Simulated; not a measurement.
# AlLi (triplet): wB97M-V, HSE06, B2PLYP, RPA-PBE over vertical spin and charge gaps, aug-cc-pVTZ

Aim: run AlLi (triplet) with these functionals over vertical spin and charge gaps, and hold them against the top wave-function level at the same points.

The runs use an electronic-structure code, Gaussian basis; aug-cc-pVTZ, all electrons in the functionals, frozen cores in the correlation of double hybrids and RPA.

Plan: wB97M-V, HSE06, B2PLYP, RPA-PBE, at charge 0, triplet; charge -1, doublet; charge -1, quartet; charge 0, singlet; charge 0, quintet; charge 1, doublet; charge 1, quartet (not every functional at every point).

33 further runs of the same task are left out: 9 for a known fault of the program, 8 that didn't finish, 16 set aside as unsound or not needed. Runs told in other sessions of the task aren't counted.

## 1. What is computed

The geometry is a PBE0/def2-TZVP stationary point (not a proven minimum).

2 atoms, charge 0, spin multiplicity 3.

Atoms are counted from 1 here; the program's logs count them from 0.

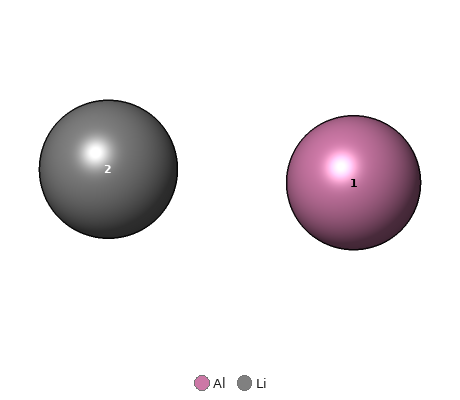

The structure; aluminium pink, lithium grey; atoms are numbered from 1 in the order of the file.

Geometry (Å):

```xyz
2

Al    0.00000    0.00000    0.00000
Li    0.00000    0.00000    2.63530
```

No dispersion term is added; wB97M-V holds VV10 nonlocal correlation. HSE06 is the plane-wave form.

The geometry shown and the zero of energy belong to the point charge 0, triplet. The yardstick, FCI, and other wave-function levels (R restricted, U unrestricted, valence and pair active spaces) come from earlier runs.

## 2. wB97M-V, charge 0, triplet

Contents of in.yaml:

```yaml
crystal:
  periodic: [false, false, false]
  atoms:
    - {symbol: Al, position_ang: [0.000000, 0.000000, 0.000000]}
    - {symbol: Li, position_ang: [0.000000, 0.000000, 2.635300]}
basis:
  gaussian: {orbitals: aug-cc-pVTZ}
magnetization: {spin_polarized: true, initial_magnetization: 2}
hamiltonian: {xc: {name: wB97M-V}}
output: {forces: true, orbitals: {seedname: orbitals}}
```

Launch:

```sh
> dft run in.yaml --threads 1 --pin off --events-out ev --progress --plain --max-ram 2393MiB
```

Output, shortened:

```text
Functional definition: wB97M-V
  name "wB97M-V"
  cite "Mardirossian & Head-Gordon, J. Chem. Phys. 144, 214110 (2016) doi:10.1063/1.4952647"
  cite "Becke, J. Chem. Phys. 107, 8554 (1997) doi:10.1063/1.475007"
  cite "Vydrov & Van Voorhis, J. Chem. Phys. 133, 244103 (2010) doi:10.1063/1.3521275"
  # Of w^i u^j: cxij and so on, Table III.
[...]
  gx(w, u) = 1 - cx + cx01*u + cx10*w
  gss(w, u) = css00 + css04*u^4 + css10*w + css20*w^2 + css43*w^4*u^3
  gos(w, u) = cos00 + cos10*w + (cos20 + cos21*u)*w^2 + (cos60 + cos61*u)*w^6
[...]
      + integral(e_c_pw_mod_opposite_spin*gos(b97_w_opposite, b97_u_opposite)) + vv10(b, c)
506 factors; their error is unknown
233 factors; integrals over basis functions are off by at most 9.1e-5 eV
[...]
mean field -6798.79245604 eV, -249.8510143725 hartree, gradient 9.3e-6 eV, S^2 2.004242; 4 other end points of the search recorded, 0 dependent functions left out
[...]
reference -6798.79250011 eV, -249.8510159920 hartree; 9, 7 occupied and 87, 89 virtual orbitals, 506 factors
Total energy: -6798.79250011 eV, -249.8510159920 hartree
Atom 0 at     0.000000     0.000000     0.000000 Å, force     0.000000    -0.000000    -0.034401 eV/Å
Atom 1 at     0.000000     0.000000     2.635300 Å, force     0.000000    -0.000000     0.034401 eV/Å
Dipole moment:    -0.000000     0.000000     0.895065 e Å
```

It took 12 s on 1 thread of Intel Xeon at 2.80GHz, shared host; peak memory 0.29 GiB.

From the report: ⟨S²⟩ of the determinant 2.004 (pure triplet: 2.00).

## 3. wB97M-V, charge -1, doublet

Changes to in.yaml since step 2:

```diff
@@ -7,3 +7,4 @@
   gaussian: {orbitals: aug-cc-pVTZ}
-magnetization: {spin_polarized: true, initial_magnetization: 2}
+total_charge: -1
+magnetization: {spin_polarized: true, initial_magnetization: 1}
 hamiltonian: {xc: {name: wB97M-V}}
```

Launched as before.

Output, shortened:

```text
Functional definition: wB97M-V
  name "wB97M-V"
  cite "Mardirossian & Head-Gordon, J. Chem. Phys. 144, 214110 (2016) doi:10.1063/1.4952647"
  cite "Becke, J. Chem. Phys. 107, 8554 (1997) doi:10.1063/1.475007"
  cite "Vydrov & Van Voorhis, J. Chem. Phys. 133, 244103 (2010) doi:10.1063/1.3521275"
  # Of w^i u^j: cxij and so on, Table III.
[...]
  gx(w, u) = 1 - cx + cx01*u + cx10*w
  gss(w, u) = css00 + css04*u^4 + css10*w + css20*w^2 + css43*w^4*u^3
  gos(w, u) = cos00 + cos10*w + (cos20 + cos21*u)*w^2 + (cos60 + cos61*u)*w^6
[...]
      + integral(e_c_pw_mod_opposite_spin*gos(b97_w_opposite, b97_u_opposite)) + vv10(b, c)
506 factors; their error is unknown
233 factors; integrals over basis functions are off by at most 9.1e-5 eV
[...]
mean field -6799.45471863 eV, -249.8753520738 hartree, gradient 8.4e-7 eV, S^2 0.967017; 7 other end points of the search recorded, 0 dependent functions left out
[...]
reference -6799.45465166 eV, -249.8753496127 hartree; 9, 8 occupied and 87, 88 virtual orbitals, 506 factors
Total energy: -6799.45465166 eV, -249.8753496127 hartree
Atom 0 at     0.000000     0.000000     0.000000 Å, force     0.000000    -0.000000    -0.457483 eV/Å
Atom 1 at     0.000000     0.000000     2.635300 Å, force    -0.000000    -0.000000     0.457483 eV/Å
Dipole moment:    -0.000000     0.000000    -0.692766 e Å
```

It took 58 s on 1 thread of Intel Xeon at 2.80GHz, shared host; peak memory 0.34 GiB.

From the report: ⟨S²⟩ of the determinant 0.967 (pure doublet: 0.75).

From charge 0, triplet: -15.3 kcal/mol.

## 4. wB97M-V, charge -1, quartet

Changes to in.yaml since step 3:

```diff
@@ -8,3 +8,3 @@
 total_charge: -1
-magnetization: {spin_polarized: true, initial_magnetization: 1}
+magnetization: {spin_polarized: true, initial_magnetization: 3}
 hamiltonian: {xc: {name: wB97M-V}}
```

The command is unchanged.

Output, shortened:

```text
Functional definition: wB97M-V
  name "wB97M-V"
  cite "Mardirossian & Head-Gordon, J. Chem. Phys. 144, 214110 (2016) doi:10.1063/1.4952647"
  cite "Becke, J. Chem. Phys. 107, 8554 (1997) doi:10.1063/1.475007"
  cite "Vydrov & Van Voorhis, J. Chem. Phys. 133, 244103 (2010) doi:10.1063/1.3521275"
  # Of w^i u^j: cxij and so on, Table III.
[...]
  gx(w, u) = 1 - cx + cx01*u + cx10*w
  gss(w, u) = css00 + css04*u^4 + css10*w + css20*w^2 + css43*w^4*u^3
  gos(w, u) = cos00 + cos10*w + (cos20 + cos21*u)*w^2 + (cos60 + cos61*u)*w^6
[...]
      + integral(e_c_pw_mod_opposite_spin*gos(b97_w_opposite, b97_u_opposite)) + vv10(b, c)
506 factors; their error is unknown
233 factors; integrals over basis functions are off by at most 9.1e-5 eV
[...]
mean field -6799.36265264 eV, -249.8719687108 hartree, gradient 7.4e-6 eV, S^2 3.757122; 3 other end points of the search recorded, 0 dependent functions left out
[...]
reference -6799.36264649 eV, -249.8719684848 hartree; 10, 7 occupied and 86, 89 virtual orbitals, 506 factors
Total energy: -6799.36264649 eV, -249.8719684848 hartree
Atom 0 at     0.000000     0.000000     0.000000 Å, force     0.000000    -0.000000     0.119456 eV/Å
Atom 1 at     0.000000     0.000000     2.635300 Å, force    -0.000000     0.000000    -0.119456 eV/Å
Dipole moment:    -0.000000     0.000000    -0.118132 e Å
```

Run time: 23 s. Hardware: 1 thread of Intel Xeon at 2.80GHz, shared host; peak memory 0.32 GiB.

From the report: ⟨S²⟩ of the determinant 3.757 (pure quartet: 3.75).

From charge 0, triplet: -13.1 kcal/mol.

## 5. wB97M-V, charge 0, singlet

Contents of in.yaml:

```yaml
crystal:
  periodic: [false, false, false]
  atoms:
    - {symbol: Al, position_ang: [0.000000, 0.000000, 0.000000]}
    - {symbol: Li, position_ang: [0.000000, 0.000000, 2.635300]}
basis:
  gaussian: {orbitals: aug-cc-pVTZ}
magnetization: {spin_polarized: true, initial_magnetization: 0}
hamiltonian: {xc: {name: wB97M-V}}
output: {orbitals: {seedname: orbitals}}
```

Same command.

Output, shortened:

```text
Functional definition: wB97M-V
  name "wB97M-V"
  cite "Mardirossian & Head-Gordon, J. Chem. Phys. 144, 214110 (2016) doi:10.1063/1.4952647"
  cite "Becke, J. Chem. Phys. 107, 8554 (1997) doi:10.1063/1.475007"
  cite "Vydrov & Van Voorhis, J. Chem. Phys. 133, 244103 (2010) doi:10.1063/1.3521275"
  # Of w^i u^j: cxij and so on, Table III.
[...]
  gx(w, u) = 1 - cx + cx01*u + cx10*w
  gss(w, u) = css00 + css04*u^4 + css10*w + css20*w^2 + css43*w^4*u^3
  gos(w, u) = cos00 + cos10*w + (cos20 + cos21*u)*w^2 + (cos60 + cos61*u)*w^6
[...]
      + integral(e_c_pw_mod_opposite_spin*gos(b97_w_opposite, b97_u_opposite)) + vv10(b, c)
506 factors; their error is unknown
233 factors; integrals over basis functions are off by at most 9.1e-5 eV
[...]
mean field -6799.04442053 eV, -249.8602738967 hartree, gradient 9.3e-6 eV, S^2 0.000000; 2 other end points of the search recorded, 0 dependent functions left out
reference -6799.04446923 eV, -249.8602756864 hartree; 8, 8 occupied and 88, 88 virtual orbitals, 506 factors
Total energy: -6799.04446923 eV, -249.8602756864 hartree
```

Run time: 17 s. Hardware: 1 thread of Intel Xeon at 2.80GHz, shared host; peak memory 0.33 GiB.

From the report: ⟨S²⟩ of the determinant 0.000 (pure singlet: 0.00).

From charge 0, triplet: -5.8 kcal/mol.

## 6. wB97M-V, charge 0, quintet

Contents of in.yaml:

```yaml
crystal:
  periodic: [false, false, false]
  atoms:
    - {symbol: Al, position_ang: [0.000000, 0.000000, 0.000000]}
    - {symbol: Li, position_ang: [0.000000, 0.000000, 2.635300]}
basis:
  gaussian: {orbitals: aug-cc-pVTZ}
magnetization: {spin_polarized: true, initial_magnetization: 4}
hamiltonian: {xc: {name: wB97M-V}}
output: {forces: true, orbitals: {seedname: orbitals}}
```

Launched as before.

Output, shortened:

```text
Functional definition: wB97M-V
  name "wB97M-V"
  cite "Mardirossian & Head-Gordon, J. Chem. Phys. 144, 214110 (2016) doi:10.1063/1.4952647"
  cite "Becke, J. Chem. Phys. 107, 8554 (1997) doi:10.1063/1.475007"
  cite "Vydrov & Van Voorhis, J. Chem. Phys. 133, 244103 (2010) doi:10.1063/1.3521275"
  # Of w^i u^j: cxij and so on, Table III.
[...]
  gx(w, u) = 1 - cx + cx01*u + cx10*w
  gss(w, u) = css00 + css04*u^4 + css10*w + css20*w^2 + css43*w^4*u^3
  gos(w, u) = cos00 + cos10*w + (cos20 + cos21*u)*w^2 + (cos60 + cos61*u)*w^6
[...]
      + integral(e_c_pw_mod_opposite_spin*gos(b97_w_opposite, b97_u_opposite)) + vv10(b, c)
506 factors; their error is unknown
233 factors; integrals over basis functions are off by at most 9.1e-5 eV
[...]
mean field -6795.27043403 eV, -249.7215824509 hartree, gradient 3.6e-5 eV, S^2 6.000008; 1 other end points of the search recorded, 0 dependent functions left out
[...]
reference -6795.27048493 eV, -249.7215843213 hartree; 10, 6 occupied and 86, 90 virtual orbitals, 506 factors
Total energy: -6795.27048493 eV, -249.7215843213 hartree
Atom 0 at     0.000000     0.000000     0.000000 Å, force     0.000000    -0.000000     0.010306 eV/Å
Atom 1 at     0.000000     0.000000     2.635300 Å, force     0.000000    -0.000000    -0.010306 eV/Å
Dipole moment:    -0.000000     0.000000     1.117613 e Å
```

Run time: 8.5 s. Hardware: 1 thread of Intel Xeon at 2.80GHz, shared host; peak memory 0.28 GiB.

From the report: ⟨S²⟩ of the determinant 6.000 (pure quintet: 6.00).

From charge 0, triplet: +81.2 kcal/mol.

## 7. wB97M-V, charge 1, doublet

Changes to in.yaml since step 6:

```diff
@@ -7,3 +7,4 @@
   gaussian: {orbitals: aug-cc-pVTZ}
-magnetization: {spin_polarized: true, initial_magnetization: 4}
+total_charge: 1
+magnetization: {spin_polarized: true, initial_magnetization: 1}
 hamiltonian: {xc: {name: wB97M-V}}
```

Same command.

Output, shortened:

```text
Functional definition: wB97M-V
  name "wB97M-V"
  cite "Mardirossian & Head-Gordon, J. Chem. Phys. 144, 214110 (2016) doi:10.1063/1.4952647"
  cite "Becke, J. Chem. Phys. 107, 8554 (1997) doi:10.1063/1.475007"
  cite "Vydrov & Van Voorhis, J. Chem. Phys. 133, 244103 (2010) doi:10.1063/1.3521275"
  # Of w^i u^j: cxij and so on, Table III.
[...]
  gx(w, u) = 1 - cx + cx01*u + cx10*w
  gss(w, u) = css00 + css04*u^4 + css10*w + css20*w^2 + css43*w^4*u^3
  gos(w, u) = cos00 + cos10*w + (cos20 + cos21*u)*w^2 + (cos60 + cos61*u)*w^6
[...]
      + integral(e_c_pw_mod_opposite_spin*gos(b97_w_opposite, b97_u_opposite)) + vv10(b, c)
506 factors; their error is unknown
233 factors; integrals over basis functions are off by at most 9.1e-5 eV
[...]
mean field -6793.81075779 eV, -249.6679403385 hartree, gradient 6.4e-6 eV, S^2 0.751675; 1 other end points of the search recorded, 0 dependent functions left out
[...]
reference -6793.81081313 eV, -249.6679423721 hartree; 8, 7 occupied and 88, 89 virtual orbitals, 506 factors
Total energy: -6793.81081313 eV, -249.6679423721 hartree
Atom 0 at     0.000000     0.000000     0.000000 Å, force     0.000000    -0.000000    -0.703049 eV/Å
Atom 1 at     0.000000     0.000000     2.635300 Å, force     0.000000    -0.000000     0.703049 eV/Å
Dipole moment:    -0.000000     0.000000     1.258541 e Å
```

Wall time 8 s (1 thread of Intel Xeon at 2.80GHz, shared host); peak memory 0.29 GiB.

From the report: ⟨S²⟩ of the determinant 0.752 (pure doublet: 0.75).

From charge 0, triplet: +114.9 kcal/mol.

## 8. wB97M-V, charge 1, quartet

Changes to in.yaml since step 7:

```diff
@@ -8,4 +8,4 @@
 total_charge: 1
-magnetization: {spin_polarized: true, initial_magnetization: 1}
+magnetization: {spin_polarized: true, initial_magnetization: 3}
 hamiltonian: {xc: {name: wB97M-V}}
-output: {forces: true, orbitals: {seedname: orbitals}}
+output: {orbitals: {seedname: orbitals}}
```

Launched as before.

Output, shortened:

```text
Functional definition: wB97M-V
  name "wB97M-V"
  cite "Mardirossian & Head-Gordon, J. Chem. Phys. 144, 214110 (2016) doi:10.1063/1.4952647"
  cite "Becke, J. Chem. Phys. 107, 8554 (1997) doi:10.1063/1.475007"
  cite "Vydrov & Van Voorhis, J. Chem. Phys. 133, 244103 (2010) doi:10.1063/1.3521275"
  # Of w^i u^j: cxij and so on, Table III.
[...]
  gx(w, u) = 1 - cx + cx01*u + cx10*w
  gss(w, u) = css00 + css04*u^4 + css10*w + css20*w^2 + css43*w^4*u^3
  gos(w, u) = cos00 + cos10*w + (cos20 + cos21*u)*w^2 + (cos60 + cos61*u)*w^6
[...]
      + integral(e_c_pw_mod_opposite_spin*gos(b97_w_opposite, b97_u_opposite)) + vv10(b, c)
506 factors; their error is unknown
233 factors; integrals over basis functions are off by at most 9.1e-5 eV
[...]
mean field -6789.42401201 eV, -249.5067304045 hartree, gradient 2.4e-5 eV, S^2 3.750016; 1 other end points of the search recorded, 0 dependent functions left out
reference -6789.42405880 eV, -249.5067321240 hartree; 9, 6 occupied and 87, 90 virtual orbitals, 506 factors
Total energy: -6789.42405880 eV, -249.5067321240 hartree
```

Run time: 9 s. Hardware: 1 thread of Intel Xeon at 2.80GHz, shared host; peak memory 0.29 GiB.

From the report: ⟨S²⟩ of the determinant 3.750 (pure quartet: 3.75).

From charge 0, triplet: +216.0 kcal/mol.

## 9. HSE06, charge 0, triplet

Contents of in.yaml:

```yaml
crystal:
  periodic: [false, false, false]
  atoms:
    - {symbol: Al, position_ang: [0.000000, 0.000000, 0.000000]}
    - {symbol: Li, position_ang: [0.000000, 0.000000, 2.635300]}
basis:
  gaussian: {orbitals: aug-cc-pVTZ}
magnetization: {spin_polarized: true, initial_magnetization: 2}
hamiltonian: {xc: {name: HSE06}}
```

Same command.

Output, shortened:

```text
Functional definition: HSE06
  name "HSE06"
  cite "Heyd, Scuseria & Ernzerhof, J. Chem. Phys. 118, 8207 (2003) doi:10.1063/1.1564060"
  cite "Krukau, Vydrov, Izmaylov & Scuseria, J. Chem. Phys. 125, 224106 (2006) doi:10.1063/1.2404663"
  cite "Heyd & Scuseria, J. Chem. Phys. 120, 7274 (2004) doi:10.1063/1.1668634"
  cite "Ernzerhof & Perdew, J. Chem. Phys. 109, 3313 (1998) doi:10.1063/1.476928"
  cite "Perdew, Burke & Ernzerhof, Phys. Rev. Lett. 77, 3865 (1996) doi:10.1103/PhysRevLett.77.3865"
  parent pbe
[...]
  # The whole range is PBE's own exchange, as in plane waves. The composition of these papers is wPBEh.
[...]
509 factors; their error is unknown
74 factors; integrals over basis functions are off by at most 3.0e-5 eV
[...]
mean field -6795.87739447 eV, -249.7438878357 hartree, gradient 1.4e-5 eV, S^2 2.006785; 14 other end points of the search recorded, 0 dependent functions left out
reference -6795.87745456 eV, -249.7438900437 hartree; 9, 7 occupied and 87, 89 virtual orbitals, 509 factors
Total energy: -6795.87745456 eV, -249.7438900437 hartree
```

Wall time 11 s (1 thread of Intel Xeon at 2.80GHz, shared host).

From the report: ⟨S²⟩ of the determinant 2.007 (pure triplet: 2.00).

## 10. HSE06, charge 0, quintet

Changes to in.yaml since step 9:

```diff
@@ -7,3 +7,3 @@
   gaussian: {orbitals: aug-cc-pVTZ}
-magnetization: {spin_polarized: true, initial_magnetization: 2}
+magnetization: {spin_polarized: true, initial_magnetization: 4}
 hamiltonian: {xc: {name: HSE06}}
```

Launched as before.

Output, shortened:

```text
Functional definition: HSE06
  name "HSE06"
  cite "Heyd, Scuseria & Ernzerhof, J. Chem. Phys. 118, 8207 (2003) doi:10.1063/1.1564060"
  cite "Krukau, Vydrov, Izmaylov & Scuseria, J. Chem. Phys. 125, 224106 (2006) doi:10.1063/1.2404663"
  cite "Heyd & Scuseria, J. Chem. Phys. 120, 7274 (2004) doi:10.1063/1.1668634"
  cite "Ernzerhof & Perdew, J. Chem. Phys. 109, 3313 (1998) doi:10.1063/1.476928"
  cite "Perdew, Burke & Ernzerhof, Phys. Rev. Lett. 77, 3865 (1996) doi:10.1103/PhysRevLett.77.3865"
  parent pbe
[...]
  # The whole range is PBE's own exchange, as in plane waves. The composition of these papers is wPBEh.
[...]
509 factors; their error is unknown
74 factors; integrals over basis functions are off by at most 3.0e-5 eV
[...]
mean field -6792.78900027 eV, -249.6303914420 hartree, gradient 1.2e-5 eV, S^2 6.000009; 0 other end points of the search recorded, 0 dependent functions left out
reference -6792.78907214 eV, -249.6303940833 hartree; 10, 6 occupied and 86, 90 virtual orbitals, 509 factors
Total energy: -6792.78907214 eV, -249.6303940833 hartree
```

It took 2.4 s on 1 thread of Intel Xeon at 2.80GHz, shared host.

From the report: ⟨S²⟩ of the determinant 6.000 (pure quintet: 6.00).

From charge 0, triplet: +71.2 kcal/mol.

## 11. HSE06, charge 1, doublet

Changes to in.yaml since step 10:

```diff
@@ -7,3 +7,4 @@
   gaussian: {orbitals: aug-cc-pVTZ}
-magnetization: {spin_polarized: true, initial_magnetization: 4}
+total_charge: 1
+magnetization: {spin_polarized: true, initial_magnetization: 1}
 hamiltonian: {xc: {name: HSE06}}
```

Same command.

Output, shortened:

```text
Functional definition: HSE06
  name "HSE06"
  cite "Heyd, Scuseria & Ernzerhof, J. Chem. Phys. 118, 8207 (2003) doi:10.1063/1.1564060"
  cite "Krukau, Vydrov, Izmaylov & Scuseria, J. Chem. Phys. 125, 224106 (2006) doi:10.1063/1.2404663"
  cite "Heyd & Scuseria, J. Chem. Phys. 120, 7274 (2004) doi:10.1063/1.1668634"
  cite "Ernzerhof & Perdew, J. Chem. Phys. 109, 3313 (1998) doi:10.1063/1.476928"
  cite "Perdew, Burke & Ernzerhof, Phys. Rev. Lett. 77, 3865 (1996) doi:10.1103/PhysRevLett.77.3865"
  parent pbe
[...]
  # The whole range is PBE's own exchange, as in plane waves. The composition of these papers is wPBEh.
[...]
509 factors; their error is unknown
74 factors; integrals over basis functions are off by at most 3.0e-5 eV
[...]
mean field -6790.61820864 eV, -249.5506163211 hartree, gradient 1.6e-5 eV, S^2 0.757984; 1 other end points of the search recorded, 0 dependent functions left out
reference -6790.61826611 eV, -249.5506184330 hartree; 8, 7 occupied and 88, 89 virtual orbitals, 509 factors
Total energy: -6790.61826611 eV, -249.5506184330 hartree
```

It took 2.5 s on 1 thread of Intel Xeon at 2.80GHz, shared host.

From the report: ⟨S²⟩ of the determinant 0.758 (pure doublet: 0.75).

From charge 0, triplet: +121.3 kcal/mol.

## 12. B2PLYP, charge 0, triplet

Contents of in.yaml:

```yaml
crystal:
  periodic: [false, false, false]
  atoms:
    - {symbol: Al, position_ang: [0.000000, 0.000000, 0.000000]}
    - {symbol: Li, position_ang: [0.000000, 0.000000, 2.635300]}
basis:
  gaussian: {orbitals: aug-cc-pVTZ}
magnetization: {spin_polarized: true, initial_magnetization: 2}
hamiltonian: {xc: {name: B2PLYP}}
correlation: {electrons: outside_noble_gas}
```

The command is unchanged.

Output, shortened:

```text
Functional definition: B2PLYP
  name "B2PLYP"
  cite "Grimme, J. Chem. Phys. 124, 034108 (2006) doi:10.1063/1.2148954"
  cite "Becke, Phys. Rev. A 38, 3098 (1988) doi:10.1103/PhysRevA.38.3098"
  cite "Lee, Yang & Parr, Phys. Rev. B 37, 785 (1988) doi:10.1103/PhysRevB.37.785"
[...]
530 factors; integrals over basis functions are off by at most 6.5e-4 eV
[...]
mean field -6795.49258382 eV, -249.7297463052 hartree, gradient 2.1e-6 eV, S^2 2.009681; 4 other end points of the search recorded, 0 dependent functions left out
6 core orbitals not correlated: weight in the atoms' cores, before any rotation towards them, 1.000 or more for the frozen orbitals, at most 0.000 for the correlated occupied ones
reference -6795.49271043 eV, -249.7297509578 hartree; 3, 1 occupied and 87, 89 virtual orbitals, 530 factors
second order -1.78632256 eV of doubles, -0.00000000 eV of singles
Total energy: -6795.97501752 eV, -249.7474754165 hartree
```

It took 4 s on 1 thread of Intel Xeon at 2.80GHz, shared host.

From the report: ⟨S²⟩ of the determinant 2.010 (pure triplet: 2.00).

## 13. B2PLYP, charge -1, doublet

Changes to in.yaml since step 12:

```diff
@@ -7,3 +7,4 @@
   gaussian: {orbitals: aug-cc-pVTZ}
-magnetization: {spin_polarized: true, initial_magnetization: 2}
+total_charge: -1
+magnetization: {spin_polarized: true, initial_magnetization: 1}
 hamiltonian: {xc: {name: B2PLYP}}
```

Launched as before.

Output, shortened:

```text
Functional definition: B2PLYP
  name "B2PLYP"
  cite "Grimme, J. Chem. Phys. 124, 034108 (2006) doi:10.1063/1.2148954"
  cite "Becke, Phys. Rev. A 38, 3098 (1988) doi:10.1103/PhysRevA.38.3098"
  cite "Lee, Yang & Parr, Phys. Rev. B 37, 785 (1988) doi:10.1103/PhysRevB.37.785"
[...]
530 factors; integrals over basis functions are off by at most 6.5e-4 eV
[...]
mean field -6796.10160157 eV, -249.7521272944 hartree, gradient 8.4e-6 eV, S^2 1.514707; 14 other end points of the search recorded, 0 dependent functions left out
6 core orbitals not correlated: weight in the atoms' cores, before any rotation towards them, 1.000 or more for the frozen orbitals, at most 0.000 for the correlated occupied ones
reference -6796.10170424 eV, -249.7521310675 hartree; 3, 2 occupied and 87, 88 virtual orbitals, 530 factors
second order -2.11812421 eV of doubles, -0.00000000 eV of singles
Total energy: -6796.67359777 eV, -249.7731477673 hartree
```

Run time: 36 s. Hardware: 1 thread of Intel Xeon at 2.80GHz, shared host.

From the report: ⟨S²⟩ of the determinant 1.515 (pure doublet: 0.75). The determinant of B2PLYP (⟨S²⟩ 1.51) is far from a pure spin state, so its energy mixes those of several spin states; that is harmless only where they are near-degenerate.

From charge 0, triplet: -16.1 kcal/mol.

(Continued in part 2 of 2.)
